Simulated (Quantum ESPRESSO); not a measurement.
# MgO (Periclase): functionals and potentials for phonons

Aim: how far do the phonons of MgO (Periclase) hang on the functional and the potentials?

Calculated with Quantum ESPRESSO 7.5; DFT LDA, scalar-relativistic, plane waves, PseudoDojo norm-conserving pseudopotentials.

Experimental background.

“Disentangling orbital and spin exchange interactions for Co2+ on a rocksalt lattice” (2018, arxiv:1807.05012) reports for MgO, rocksalt, by powder X-ray diffraction (polycrystalline end member, 300 K): lattice constant a (cubic cell parameter) 4.2118 ± 0.0001 Å [room-temperature value].

“Infrared Optical Properties of Ferropericlase (Mg1-xFexO): Experiment and Theory” (2007, arxiv:0704.2267) reports for MgO, rocksalt, by infrared reflectance, oscillator fit (wedged single crystal slab, 295 K): ε∞ (high-frequency dielectric constant) 2.95 ± 0.1; infrared mode (TO phonon at Gamma (T1u)) 396.5 cm⁻¹.

Report form: the programs' logs are mostly left out.

The database entry behind the starting cell differs from later determinations by our own check (about 0.1 % long), so it need not match the best structure at ambient conditions.

### Step 1. Starting point

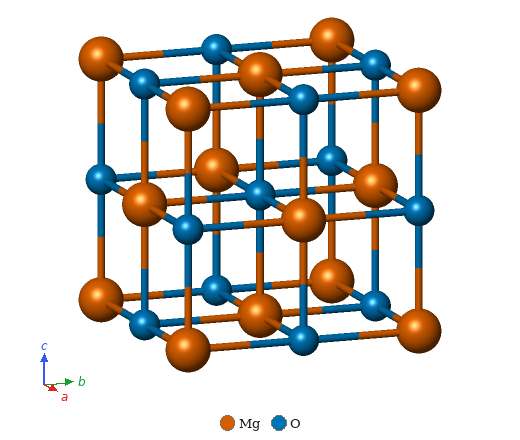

The starting structure, seen slightly off an axis (magnesium orange, oxygen blue). This picture shows the conventional cell, with its axes. Some periodic images of atoms are drawn too.

### Step 2. A probe with smearing

Before anything dear is run, a loose run with smearing shows whether this is a metal and how far the cell is from rest.

Input file probe.in:

```
&control
   calculation = 'scf'
   prefix = 'x'
   outdir = './tmp'
   pseudo_dir = './pseudo'
   tprnfor = .true.
   tstress = .true.
   verbosity = 'high'
/
&system
   ibrav = 0
   nat = 2
   ntyp = 2
   ecutwfc = 84.0
   occupations = 'smearing'
   smearing = 'gaussian'
   degauss = 0.01
/
&electrons
   conv_thr = 1.0d-07
   mixing_beta = 0.7
   electron_maxstep = 100
/
ATOMIC_SPECIES
 Mg     24.3050  Mg.upf
 O      15.9990  O.upf
CELL_PARAMETERS angstrom
     0.000000000    2.108500000    2.108500000
     2.108500000    0.000000000    2.108500000
     2.108500000    2.108500000    0.000000000
ATOMIC_POSITIONS crystal
 Mg     0.000000000   0.000000000   0.000000000
 O      0.500000000   0.500000000   0.500000000
K_POINTS automatic
 8 8 8 0 0 0
```

Run with:

```
OMP_NUM_THREADS=1 mpirun -n 4 pw.x -nk 4 -in probe.in > probe.out
```

Elapsed: 3 s, on 4 MPI ranks of Arm Neoverse V1, shared host.

Read from the output:

```
volume per atom   : 9.374 Å³
pressure          : -6.528 GPa
gap on the k-mesh : 4.655 eV
```

A gap of 4.7 eV opens on this mesh, so the crystal is taken as an insulator; the start stands at -6.5 GPa.

### Step 3. Relaxing the cell and atoms

The relaxation runs at a cutoff a fifth above that of the response, since stress converges more slowly with the basis than frequencies do. Forces and stress are brought to rest with tight thresholds.

Input file relax.in:

```
&control
   calculation = 'vc-relax'
   prefix = 'x'
   outdir = './tmp'
   pseudo_dir = './pseudo'
   tprnfor = .true.
   tstress = .true.
   forc_conv_thr = 2.0d-05
   etot_conv_thr = 1.0d-07
   nstep = 40
/
&system
   ibrav = 0
   nat = 2
   ntyp = 2
   ecutwfc = 101
   occupations = 'fixed'
   nbnd = 10
/
&electrons
   conv_thr = 1.0d-11
   mixing_beta = 0.7
   electron_maxstep = 100
/
&ions
/
&cell
   press_conv_thr = 0.2
/
ATOMIC_SPECIES
 Mg     24.3050  Mg.upf
 O      15.9990  O.upf
CELL_PARAMETERS angstrom
     0.000000000    2.108500000    2.108500000
     2.108500000    0.000000000    2.108500000
     2.108500000    2.108500000    0.000000000
ATOMIC_POSITIONS crystal
 Mg     0.000000000   0.000000000   0.000000000
 O      0.500000000   0.500000000   0.500000000
K_POINTS automatic
 8 8 8 0 0 0
```

Run with:

```
OMP_NUM_THREADS=1 mpirun -n 4 pw.x -nk 4 -in relax.in > relax.out
```

It took 16 s on 4 MPI ranks; 64 s of CPU time.

Relaxation path:

```
step  energy less that of the first step (eV)  largest force (eV/Å)  pressure (GPa)  volume (Å³)
   1                                   0.0000                0.0000           -6.43        18.75
   2                                  -0.0149                0.0000           -1.29        18.14
   3                                  -0.0155                0.0000            0.09        17.99
   4                                  -0.0155                0.0000            0.00        18.00
   5                                  -0.0155                0.0000            0.00        18.00
   6                                  -0.0155                0.0000            0.00        18.00
```

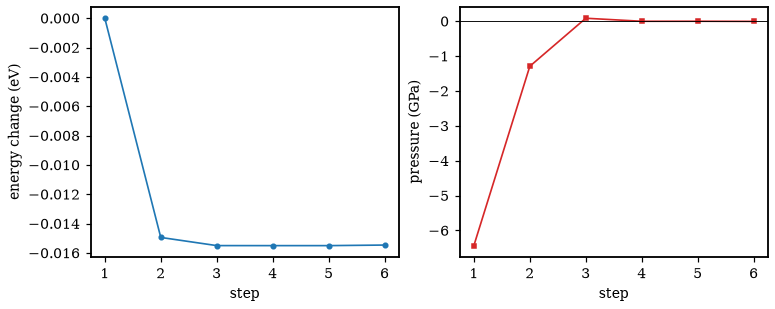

Energy and pressure along the relaxation.

```
conventional cell, symmetrised  before  after  change
                         a (Å)   4.217  4.160  -1.3 %
                         b (Å)   4.217  4.160  -1.3 %
                         c (Å)   4.217  4.160  -1.3 %
              volume (Å³/atom)    9.37   9.00  -4.0 %
```

Final coordinates:

```cif
data_structure
_symmetry_space_group_name_H-M 'P 1'
_symmetry_Int_Tables_number 1
_cell_length_a 2.9418
_cell_length_b 2.9418
_cell_length_c 2.9418
_cell_angle_alpha 60.000
_cell_angle_beta 60.000
_cell_angle_gamma 60.000
_cell_volume 18.00
loop_
_atom_site_label
_atom_site_type_symbol
_atom_site_fract_x
_atom_site_fract_y
_atom_site_fract_z
_atom_site_occupancy
Mg1 Mg 0.00000 0.00000 0.00000 1
O2 O 0.50000 0.50000 0.50000 1
```

The last row of the table of steps is pw.x's closing run on a basis chosen anew for the final cell, so its energy can jump.

Read from the output:

```
volume per atom   : 9.001 Å³
pressure          : -0.004 GPa
gap on the k-mesh : 5.062 eV
```

The volume changes by -4.0 % from the cell with which this run began.

### Step 4. Ground state

The response is built on this ground state, so it is converged far tighter than an energy would need. With a gap, occupations are fixed, which also allows the response to an electric field.

Input file scf.in:

```
&control
   calculation = 'scf'
   prefix = 'x'
   outdir = './tmp'
   pseudo_dir = './pseudo'
   tprnfor = .true.
   tstress = .true.
/
&system
   ibrav = 0
   nat = 2
   ntyp = 2
   ecutwfc = 84.0
   occupations = 'fixed'
   nbnd = 10
/
&electrons
   conv_thr = 1.0d-12
   mixing_beta = 0.7
   electron_maxstep = 100
/
ATOMIC_SPECIES
 Mg     24.3050  Mg.upf
 O      15.9990  O.upf
CELL_PARAMETERS angstrom
     0.000000000    2.080161141    2.080161141
     2.080161141    0.000000000    2.080161141
     2.080161141    2.080161141    0.000000000
ATOMIC_POSITIONS crystal
 Mg     0.000000000   0.000000000   0.000000000
 O      0.500000000   0.500000000   0.500000000
K_POINTS automatic
 8 8 8 0 0 0
```

Run with:

```
OMP_NUM_THREADS=1 mpirun -n 4 pw.x -nk 4 -in scf.in > scf.out
```

It took 4 s on 4 MPI ranks; 16 s of CPU time.

Numbers from this step:

- pressure: -0.065 GPa

The cell stands at -0.065 GPa, close enough for phonons.

### Step 5. Zone-centre response

At q = 0 one unit cell holds all displacements; symmetry groups them into irreducible representations that are solved one by one. The response to a field gives ε∞ and the Born charges, which polar modes need.

Input file ph.in:

```
phonons
&inputph
   prefix = 'x'
   outdir = './tmp'
   fildyn = 'g.dyn'
   tr2_ph = 1.0d-18
   epsil = .true.
/
0.000000000000 0.000000000000 0.000000000000
```

Run with:

```
OMP_NUM_THREADS=1 mpirun -n 4 ph.x -nk 4 -in ph.in > ph.out
```

Elapsed: 57 s, on 4 MPI ranks.

Numbers from this step:

* miss of the charge sum rule: 4.10e-4 e
* largest acoustic frequency at the zone centre before the sum rule: 3.33 cm⁻¹
* highest optical zone-centre mode (no LO-TO term): 409.2 cm⁻¹
* lowest optical zone-centre mode: 409.2 cm⁻¹
* mean high-frequency dielectric constant: 3.171
* largest Born charge in size (third of the trace): 1.972 e

Born charge (rows field, columns displacement), before the sum rule (e), principal values of the symmetric part by kind of site:

```
atom  atoms with these values    low  middle   high   mean
 Mg1                        1   1.97    1.97   1.97   1.97
  O2                        1  -1.97   -1.97  -1.97  -1.97
```

In full for Mg1:

```
1.97 0.00 0.00
0.00 1.97 0.00
0.00 0.00 1.97
```

High-frequency dielectric tensor:

```
3.17 0.00 0.00
0.00 3.17 0.00
0.00 0.00 3.17
```

The acoustic modes at Γ come out as far as 3.3 cm⁻¹ from zero, where they should vanish, a small numerical error; the Born charges miss their sum rule by 4.1e-4 e, which is good.

### Step 6. Zone-centre analysis

A rigid shift of the crystal must cost nothing, but grids and finite bases break this; the acoustic sum rule is imposed before the matrix is diagonalised again. With Born charges the intensities follow, and the static dielectric tensor.

Input file dynmat.in:

```
&input
   fildyn = 'g.dyn'
   asr = 'simple'
   fileig = 'dynmat.eig'
   lperm = .true.
/
```

Run with:

```
dynmat.x -in dynmat.in > dynmat.out
```

Run time: 0.46 s. Hardware: 1 thread.

Read from the output:

```yaml
mean_static_dielectric_constant: 9.751
```

Unit eigenvectors of the mass-weighted matrix after the sum rule; no LO-TO term. Modes at Γ, with each element's share of the kinetic energy:

```
mode  frequency (cm⁻¹)  symmetry  Mg %  O %
   1               0.0  acoustic    60   40
   2               0.0  acoustic    60   40
   3               0.0  acoustic    60   40
   4             409.2       T1u    40   60
   5             409.2       T1u    40   60
   6             409.2       T1u    40   60
```

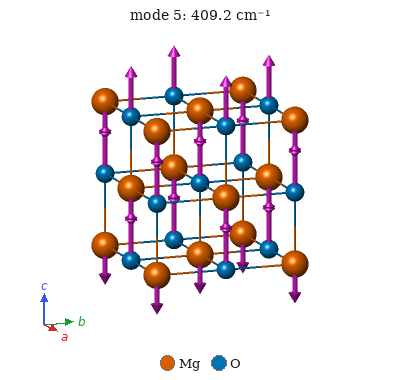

Displacement patterns of mode 5 at Γ; arrows are exaggerated. Some periodic images of atoms are drawn too.

Degenerate modes summed, no LO-TO term. Infrared lines, with heights relative to the strongest:

```
position (cm⁻¹)  lines merged  label  IR intensity, relative
            409             3    T1u                     100
```

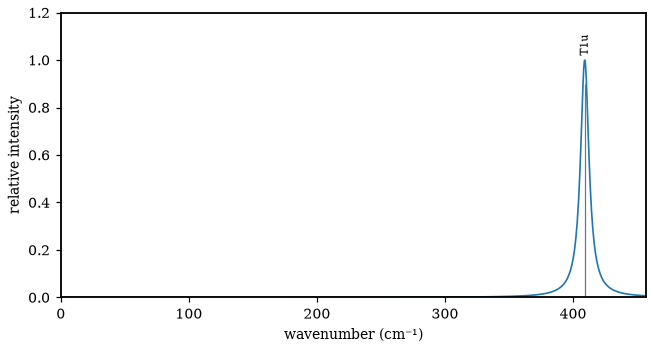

The infrared spectrum, broadened with Lorentzians of width 8 cm⁻¹; bars mark the lines.

Static dielectric tensor (ions relaxed, fixed cell):

```
9.75 0.00 0.00
0.00 9.75 0.00
0.00 0.00 9.75
```

The rule moves no optical mode by more than 0.1 cm⁻¹.

### Step 7. Modes along a direction of q (1 0 0)

A longitudinal polar mode sets up a macroscopic field that stiffens it; the term hangs on the direction from which q goes to zero.

Input file dynmat.in:

```
&input
   fildyn = 'g.dyn'
   asr = 'simple'
   fileig = 'dynmat.eig'
   q(1) = 1.0
   q(2) = 0.0
   q(3) = 0.0
/
```

Run with:

```
dynmat.x -in dynmat.in > dynmat.out
```

Elapsed: 0.46 s, on 1 thread.

Read from the output:

```
highest mode moved by the LO-TO term : 717.5 cm⁻¹
```

Zone-centre frequencies as printed; negative means imaginary. Modes:

```
mode  frequency (cm⁻¹)
   1                 0
   2                 0
   3                 0
   4             409.2
   5             409.2
   6             717.5
```

The field moves one mode, from 409 to 718 cm⁻¹; the others stay.

### Step 8. Relaxation, PBE, PseudoDojo NC

Each level has its own equilibrium cell, and frequencies belong to that cell.

The potential files change with the level, under the same file names as before.

This step: DFT PBE, scalar-relativistic, plane waves, PseudoDojo norm-conserving pseudopotentials (Quantum ESPRESSO 7.5).

relax.in: that of step 3 with these lines changed.

```diff
@@ -33,5 +33,5 @@
 CELL_PARAMETERS angstrom
-     0.000000000    2.108500000    2.108500000
-     2.108500000    0.000000000    2.108500000
-     2.108500000    2.108500000    0.000000000
+     0.000000000    2.080161141    2.080161141
+     2.080161141    0.000000000    2.080161141
+     2.080161141    2.080161141    0.000000000
 ATOMIC_POSITIONS crystal
```

Run with:

```
OMP_NUM_THREADS=1 mpirun -n 4 pw.x -nk 4 -in relax.in > relax.out
```

Elapsed: 16 s, on 4 MPI ranks.

Step by step:

```
step  energy less that of the first step (eV)  largest force (eV/Å)  pressure (GPa)  volume (Å³)
   1                                   0.0000                0.0000           11.27        18.00
   2                                  -0.0401                0.0000            1.38        19.06
   3                                  -0.0408                0.0000            0.13        19.21
   4                                  -0.0408                0.0000            0.00        19.23
   5                                  -0.0408                0.0000            0.00        19.23
   6                                  -0.0409                0.0000            0.01        19.23
```

```
conventional cell, symmetrised  before  after  change
                         a (Å)   4.160  4.253  +2.2 %
                         b (Å)   4.160  4.253  +2.2 %
                         c (Å)   4.160  4.253  +2.2 %
              volume (Å³/atom)    9.00   9.62  +6.8 %
```

Final coordinates:

```
CELL_PARAMETERS angstrom
0.00000 2.12643 2.12643
2.12643 0.00000 2.12643
2.12643 2.12643 0.00000
ATOMIC_POSITIONS crystal
Mg 0.00000 0.00000 0.00000
O 0.50000 0.50000 0.50000
```

Numbers from this step:

| Item | Value |
| --- | --- |
| volume per atom | 9.615 Å³ |
| pressure | 0.006000 GPa |
| gap on the k-mesh | 4.489 eV |

The volume changes by +6.8 % from the cell with which this run began.

### Step 9. Self-consistent run for the response, PBE, PseudoDojo NC

scf.in: that of step 4 with these lines changed.

```diff
@@ -25,5 +25,5 @@
 CELL_PARAMETERS angstrom
-     0.000000000    2.080161141    2.080161141
-     2.080161141    0.000000000    2.080161141
-     2.080161141    2.080161141    0.000000000
+     0.000000000    2.126430554    2.126430554
+     2.126430554    0.000000000    2.126430554
+     2.126430554    2.126430554    0.000000000
 ATOMIC_POSITIONS crystal
```

Run with:

```
OMP_NUM_THREADS=1 mpirun -n 4 pw.x -nk 4 -in scf.in > scf.out
```

The job ended after 4.4 s (4 MPI ranks; 17 s of CPU time).

This step gave:

```yaml
pressure: -0.04400 GPa
```

### Step 10. Zone-centre response, PBE, PseudoDojo NC

It starts from a fresh copy of the ground state of step 9.

ph.in is that of step 5.

Run with:

```
OMP_NUM_THREADS=1 mpirun -n 4 ph.x -nk 4 -in ph.in > ph.out
```

It took 62 s on 4 MPI ranks; 4.1 min of CPU time.

This step gave:

```yaml
miss_of_the_charge_sum_rule: 6.40e-4 e
largest_acoustic_frequency_at_the_zone_centre_before_the_sum_rule: 58.68 cm⁻¹
highest_optical_zone_centre_mode_no_lo_to_term: 369.7 cm⁻¹
lowest_optical_zone_centre_mode: 369.7 cm⁻¹
mean_high_frequency_dielectric_constant: 3.228
largest_born_charge_in_size_third_of_the_trace: 2.002 e
```

Born charge (rows field, columns displacement), before the sum rule (e), principal values of the symmetric part by kind of site:

```
atom  atoms with these values    low  middle   high   mean
 Mg1                        1   2.00    2.00   2.00   2.00
  O2                        1  -2.00   -2.00  -2.00  -2.00
```

In full for Mg1:

```
2.00 0.00 0.00
0.00 2.00 0.00
0.00 0.00 2.00
```

The acoustic modes at Γ come out as far as 58.7 cm⁻¹ from zero, where they should vanish, a sizeable error of basis and grid; the Born charges miss their sum rule by 6.4e-4 e, which is good.

### Step 11. Modes with the sum rule, PBE, PseudoDojo NC

Input file dynmat.in:

```
&input
   fildyn = 'g.dyn'
   asr = 'simple'
   fileig = 'dynmat.eig'
   lperm = .true.
/
```

Run with:

```
dynmat.x -in dynmat.in > dynmat.out
```

The job ended after 0.46 s (1 thread).

Read from the output:

```
highest optical zone-centre mode (no LO-TO term) : 366.4 cm⁻¹
lowest optical zone-centre mode                  : 366.4 cm⁻¹
mean static dielectric constant                  : 11.14
```

Unit eigenvectors of the mass-weighted matrix after the sum rule; no LO-TO term. Modes at Γ, with each element's share of the kinetic energy:

```
mode  frequency (cm⁻¹)  symmetry  Mg %  O %
   1               0.0  acoustic    60   40
   2               0.0  acoustic    60   40
   3               0.0  acoustic    60   40
   4             366.4       T1u    40   60
   5             366.4       T1u    40   60
   6             366.4       T1u    40   60
```

With PBE and PseudoDojo NC the highest optical mode lies at 366 cm⁻¹, -10.5 % from the first level, in a cell 6.8 % larger.

### Step 12. A frozen mode, PBE, PseudoDojo NC

The atoms are moved along one mode, by 0.015 Å at most in any Cartesian component, and the restoring forces give its frequency without the response code: a check of the response kernel of this functional.

Input file frozen.in:

```
&control
   calculation = 'scf'
   prefix = 'x'
   outdir = './tmp'
   pseudo_dir = './pseudo'
   tprnfor = .true.
/
&system
   ibrav = 0
   nat = 2
   ntyp = 2
   ecutwfc = 84.0
   occupations = 'fixed'
   nbnd = 10
/
&electrons
   conv_thr = 1.0d-11
   mixing_beta = 0.7
   electron_maxstep = 100
/
ATOMIC_SPECIES
 Mg     24.3050  Mg.upf
 O      15.9990  O.upf
CELL_PARAMETERS angstrom
     0.000000000    2.126430554    2.126430554
     2.126430554    0.000000000    2.126430554
     2.126430554    2.126430554    0.000000000
ATOMIC_POSITIONS crystal
 Mg    -0.003310547  -0.001332755   0.001266721
 O      0.505029266   0.502024808   0.498075440
K_POINTS automatic
 8 8 8 0 0 0
```

Run with:

```
OMP_NUM_THREADS=1 mpirun -n 4 pw.x -nk 4 -in frozen.in > frozen.out
```

Run time: 21 s. Hardware: 4 MPI ranks; 82 s of CPU time.

Numbers from this step:

| Item | Value |
| --- | --- |
| frequency from the forces | 370.5 cm⁻¹ |
| frequency from linear response | 366.4 cm⁻¹ |

The forces give 370.5 cm⁻¹ against 366.4 cm⁻¹ from linear response after the sum rule and 369.7 cm⁻¹ before it; forces and raw response share the error of the grid, so this doesn't settle which value is nearer the converged one.

### Step 13. The LO-TO splitting (0 0 1)

Input file dynmat.in:

```
&input
   fildyn = 'g.dyn'
   asr = 'simple'
   fileig = 'dynmat.eig'
   q(1) = 0.0
   q(2) = 0.0
   q(3) = 1.0
/
```

Run with:

```
dynmat.x -in dynmat.in > dynmat.out
```

Run time: 0.46 s. Hardware: 1 thread.

Read from the output:

```
highest mode moved by the LO-TO term : 680.6 cm⁻¹
```

Zone-centre frequencies as printed; negative means imaginary. Modes:

```
mode  frequency (cm⁻¹)
   1                 0
   2                 0
   3                 0
   4             366.4
   5             366.4
   6             680.6
```

The field moves one mode, from 366 to 681 cm⁻¹; the others stay.

### Step 14. Relaxation, PBEsol, PseudoDojo NC

The potential files change with the level, under the same file names as before.

This step: DFT PBEsol, scalar-relativistic, plane waves, PseudoDojo norm-conserving pseudopotentials (Quantum ESPRESSO 7.5).

relax.in is that of step 8.

Run with:

```
OMP_NUM_THREADS=1 mpirun -n 4 pw.x -nk 4 -in relax.in > relax.out
```

It took 15 s on 4 MPI ranks.

Step by step:

```
step  energy less that of the first step (eV)  largest force (eV/Å)  pressure (GPa)  volume (Å³)
   1                                   0.0000                0.0000            6.55        18.00
   2                                  -0.0137                0.0000            0.83        18.61
   3                                  -0.0140                0.0000            0.05        18.70
   4                                  -0.0140                0.0000            0.00        18.71
   5                                  -0.0140                0.0000            0.00        18.71
```

```
conventional cell, symmetrised  before  after  change
                         a (Å)   4.160  4.214  +1.3 %
                         b (Å)   4.160  4.214  +1.3 %
                         c (Å)   4.160  4.214  +1.3 %
              volume (Å³/atom)    9.00   9.35  +3.9 %
```

Final coordinates:

```
CELL_PARAMETERS angstrom
0.00000 2.10698 2.10698
2.10698 0.00000 2.10698
2.10698 2.10698 0.00000
ATOMIC_POSITIONS crystal
Mg 0.00000 0.00000 0.00000
O 0.50000 0.50000 0.50000
```

Read from the output:

| Property | Result |
| --- | --- |
| volume per atom | 9.354 Å³ |
| pressure | 0.004 GPa |
| gap on the k-mesh | 4.651 eV |

The volume changes by +3.9 % from the cell with which this run began.

### Step 15. Ground state, PBEsol, PseudoDojo NC

scf.in: that of step 9 with these lines changed.

```diff
@@ -25,5 +25,5 @@
 CELL_PARAMETERS angstrom
-     0.000000000    2.126430554    2.126430554
-     2.126430554    0.000000000    2.126430554
-     2.126430554    2.126430554    0.000000000
+     0.000000000    2.106977739    2.106977739
+     2.106977739    0.000000000    2.106977739
+     2.106977739    2.106977739    0.000000000
 ATOMIC_POSITIONS crystal
```

Run with:

```
OMP_NUM_THREADS=1 mpirun -n 4 pw.x -nk 4 -in scf.in > scf.out
```

It took 4.1 s on 4 MPI ranks.

This step gave:

```
pressure : -0.05200 GPa
```

### Step 16. Linear response at Γ, PBEsol, PseudoDojo NC

It starts from a fresh copy of the ground state of step 15.

ph.in is that of step 10.

Run with:

```
OMP_NUM_THREADS=1 mpirun -n 4 ph.x -nk 4 -in ph.in > ph.out
```

The job ended after 60 s (4 MPI ranks; 4 min of CPU time).

Read from the output:

| Quantity | Value |
| --- | --- |
| miss of the charge sum rule | 4.00e-4 e |
| largest acoustic frequency at the zone centre before the sum rule | -24.42 cm⁻¹ |
| highest optical zone-centre mode (no LO-TO term) | 385.3 cm⁻¹ |
| lowest optical zone-centre mode | 385.3 cm⁻¹ |
| mean high-frequency dielectric constant | 3.234 |
| largest Born charge in size (third of the trace) | 1.986 e |

Born charge (rows field, columns displacement), before the sum rule (e), principal values of the symmetric part by kind of site:

```
atom  atoms with these values    low  middle   high   mean
 Mg1                        1   1.99    1.99   1.99   1.99
  O2                        1  -1.99   -1.99  -1.99  -1.99
```

In full for Mg1:

```
1.99 0.00 0.00
0.00 1.99 0.00
0.00 0.00 1.99
```

The acoustic modes at Γ come out as far as 24.4 cm⁻¹ from zero, where they should vanish, a sizeable error of basis and grid or of the response kernel of this functional; the Born charges miss their sum rule by 4.0e-4 e, which is good.

(Part 1 of 2 ends here.)

[Host names and launcher messages were left out of these logs when they were recorded.]

[Logs are printed without paths, hosts, clocks, repeated set-up lines and the standing remarks that a program may print on its own settings, such as how far it seeks lower states.]

[Hosts, paths, dates, database ids (printed as entryN), source tags and the programs' standing remarks are cut or masked in the printed files.]
